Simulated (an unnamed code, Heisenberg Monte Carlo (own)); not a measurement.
## NiO: checking a spin model with pencil and paper

Given the computed couplings of NiO, work out by hand what they imply, and check the program's own numbers.

Method: PBEsol with U = 6 eV on Ni d; plane-wave spin-polarised DFT, collinear, default PAW files, exchange couplings from one run's states, in the unnamed code.

**What experiment says.**

“On the Elastic Anisotropy of the Entropy-Stabilized Oxide (Mg, Co, Ni, Cu, Zn)O” (2020, arxiv:2004.06613) quotes from earlier work for NiO, rock salt (literature value): ordering temperature (Neel temperature) 525 K [literature value quoted in the paper's theory part].

In doubt: couplings from runs with rigid moments are approximate, which bears on exchange couplings and what follows from them.

**1. Starting point**

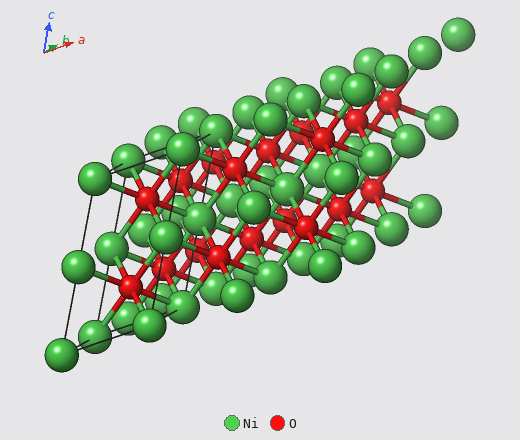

Start, viewed slightly off an axis; nickel green, oxygen red. 3×3×1 cells are drawn. Bonds to atoms that aren't drawn are left out. Some periodic images of atoms are drawn too.

**2. The couplings**

The input, input.yaml:

```yaml
crystal:
  lattice:
    - [0.0, 2.0859016414, 2.0859016414]
    - [2.0859016414, 0.0, 2.0859016414]
    - [4.1718032828, 4.1718032828, 0.0]
  atoms:
    - { symbol: Ni, position: [0.0, 0.0, 0.0], spin: 1.6 }
    - { symbol: Ni, position: [0.0, 0.0, 0.5], spin: -1.6 }
    - { symbol: O, position: [0.5, 0.5, 0.25] }
    - { symbol: O, position: [0.5, 0.5, 0.75] }
magnetization:
  spin_polarized: true
kpoints:
  mp_grid: { grid: [12, 12, 6] }
  band_path:
    path:
      - [0.0, 0.0, 0.0]
      - [0.0, 0.0, -0.5]
      - [0.3125, 0.625, 0.125]
      - [0.3125, 0.6875, 0.5]
      - [0.5, 0.5, 0.5]
      - [0.0, 0.0, 0.0]
      - [0.34375, 0.6875, 0.6875]
    npoints: 11
hamiltonian:
  xc: pbesol
  hubbard:
    sites: [{ species: Ni, l: d, u_eff: 6.0, starting_ns: occupation_matrices }]
scf:
  occupations: { method: fermi_dirac, width: 0.1 }
  lower_state_search: "off"
output:
  write_bands: true
  eigenstates:
    nscf_kmesh: { grid: [14, 14, 7] }
    top_band: c36
    exchange_couplings: { magnetic: [{ species: Ni }] }
checkpoint:
  read: ground.run
```

Command:

```console
$ dft run input.yaml --threads 4 --pin off --max-ram 8192MiB --backend cpu --events-out ev --progress --plain --runs-dir out
```

Numbers of over 12 decimals in the logs are rounded to 6 here.

What it wrote:

```text
[...]
k-point 1 ↑: bands = [... 20 lower, 11.6258, 11.6258, 12.4527, 12.4527, 16.5712, 16.9439, 16.9439, 19.8697, ... 3 higher]
  k-point 2 ↑: bands = [... 20 lower, 11.3934, 11.3934, 12.8181, 12.8181, 16.8291, 16.8291, 17.6946, 19.6018, ... 3 higher]
  k-point 97 ↓: bands = [... 20 lower, 10.8721, 11.0603, 11.7397, 12.0372, 16.7830, 16.9439, 23.1131, 23.2935, ... 3 higher]
Occupation matrices written to <dir>
[key lines of the parts left out:]
SCF converged after 16 iterations
Magnetization: -0.0000 μB (24.0000 up, 24.0000 down)
Free energy (F): -12726.643435 eV
Fermi energy:    14.531730 eV
```

It took 8.9 min on 4 threads of Intel Xeon Platinum 8259CL at 2.50GHz (Skylake/Cascade Lake), shared host; peak memory 1.7 GiB; 35 min of CPU time.

This run about the antiferromagnetic state, at constrained moments, gave the couplings below. The convention is E = −Σ J_ij e_i·e_j over ordered pairs of unit vectors, so every pair counts twice and J > 0 favours parallel moments. The Ni atoms that carry the moments see the same couplings, so one of them stands for all; s is +1 for neighbours whose moment is parallel in this state and −1 for opposed ones.

```csv
distance (Å),neighbours z,s,J (meV)
2.95,6,+1,0.695
2.95,6,-1,0.551
4.17,6,-1,-9.07
5.11,12,+1,0.0124
5.11,12,-1,0.0145
5.90,12,+1,-0.243
6.60,12,+1,-0.0201
6.60,12,-1,-0.0142
```

Shells beyond 6.60 Å are left out: from this cut on the running sum stays, over the next shells, within 2.5 % of the sum out to 8.8 Å, so closeness to the program's value is partly built in; the exercise shows the formula.

**3. The molecular field**

In mean field each spin sees h = 2 J₀ m along its own direction, with J₀ = Σ z s J (the 2 comes from counting each pair twice). For classical unit spins m = coth x − 1/x with x = h/k_BT, which is x/3 for small x, so order sets in at k_BT = 2 J₀/3.

| distance (Å) | z × s × J | term (meV) | running J₀ (meV) | 2 J₀/3k_B (K) |
| --- | --- | --- | --- | --- |
| 2.95 | 6 × (+1) × (0.695) | 4.17 | 4.17 | 32.3 |
| 2.95 | 6 × (-1) × (0.551) | -3.31 | 0.864 | 6.68 |
| 4.17 | 6 × (-1) × (-9.07) | 54.4 | 55.3 | 428 |
| 5.11 | 12 × (+1) × (0.0124) | 0.149 | 55.4 | 429 |
| 5.11 | 12 × (-1) × (0.0145) | -0.174 | 55.3 | 428 |
| 5.90 | 12 × (+1) × (-0.243) | -2.92 | 52.3 | 405 |
| 6.60 | 12 × (+1) × (-0.0201) | -0.241 | 52.1 | 403 |
| 6.60 | 12 × (-1) × (-0.0142) | 0.170 | 52.3 | 404 |

With k_B = 0.08617 meV/K: T = 2 × 52.27 / (3 × 0.08617) = 404 K. The program, summing all shells, gives 413 K.

**4. A check against total energies**

The energy of a collinear order is −Σ z s J a spin, with the signs s of that order. Summed by program over every pair out to 8.8 Å, against the free energies of self-consistent runs at a smearing of 0.1 eV (meV a magnetic atom, above «antiferro q=(0,0,1/2) +−»; q in fractions of the reciprocal vectors of the smallest cell):

| typed order | from the couplings | self-consistent | largest moment (μB) |
| --- | --- | --- | --- |
| ferro + | 103 | 114 | 1.71 |
| antiferro q=(0,1/2,1/2) +− | 112 | 127 | 1.71 |

**5. Outcome**

| Property | Result |
| --- | --- |
| J₀ from the table | 52.3 meV |
| mean-field temperature by hand | 404 K |
| mean-field temperature of the program | 413 K |

The table gives J₀ = 52.3 meV and a mean-field temperature of 404 K, 2.2 % from the program's value. Summed by distance, the neighbours at 4.17 Å support the order most, with 54.4 meV. The negative terms, 4 of 8, work against the order and lower J₀ by 6.64 meV together. The couplings miss the energies of the other orders by up to 11 %; leaving out the last 1 Å of pairs moves the sums by up to 0.156 meV. Fluctuations lower the estimate: 279 K by Monte Carlo (own code), smoothed heat-capacity peak, against 413 K in mean field. Possible causes of the miss against experiment: the U used is a customary value (see the range over U); classical spins order lower than quantum ones.

Caveats: The temperatures are classical; the common factor (S+1)/S = 2 would raise each of them, so which level comes nearest to experiment can rest on a cancellation. On simple test lattices, Monte Carlo cells of this size put the heat-capacity peak about 5 % under the transition. Couplings at another state differ pair by pair by 31 % of their summed size (both at rigid moments); this tests the other formula, not the couplings tabled. In sibling runs with other settings (the Hubbard U, the kind of rotation and the functional; 1 of 5 at rigid moments) the mean-field temperature, where this order stays the lowest by its couplings, runs from 284 to 812 K. This exercise is set only for crystals whose listed pairs give the program's mean-field value within 4 %, so that agreement is no test of the method. Temperatures are for classical spins of fixed length. The cell is a database entry; whether it is the phase that this substance takes at low temperature was not checked, so the results belong to this structure alone. The program's own search for lower states was off in the run that this rests on.

Computed beside measured:

```
                quantity  measured  mean field, by hand  Monte Carlo (own code), smoothed heat-capacity peak
ordering temperature (K)       525        404 (-23.0 %)                                        279 (-46.9 %)
```

Measured values from arxiv:2004.06613 (2020).

How well it matches: For the ordering temperature, of the levels listed nearest comes mean field, by hand (-23.0 %) and farthest Monte Carlo (own code), smoothed heat-capacity peak (-46.9 %). No cell relaxation is part of this session.

[Logs and program files are shortened in this print: banners, set-up blocks, solver, clock and traceback lines can be left out without a mark of their own.]

[Logs are printed without paths, hosts, clocks, repeated set-up lines and the standing remarks that a program may print on its own settings, such as how far it seeks lower states.]

[Hosts, paths, dates, database ids (printed as entryN), source tags and the programs' standing remarks are cut or masked in the printed files.]

[Where a cell is said to come from a database of computed structures, the database is the Materials Project.]
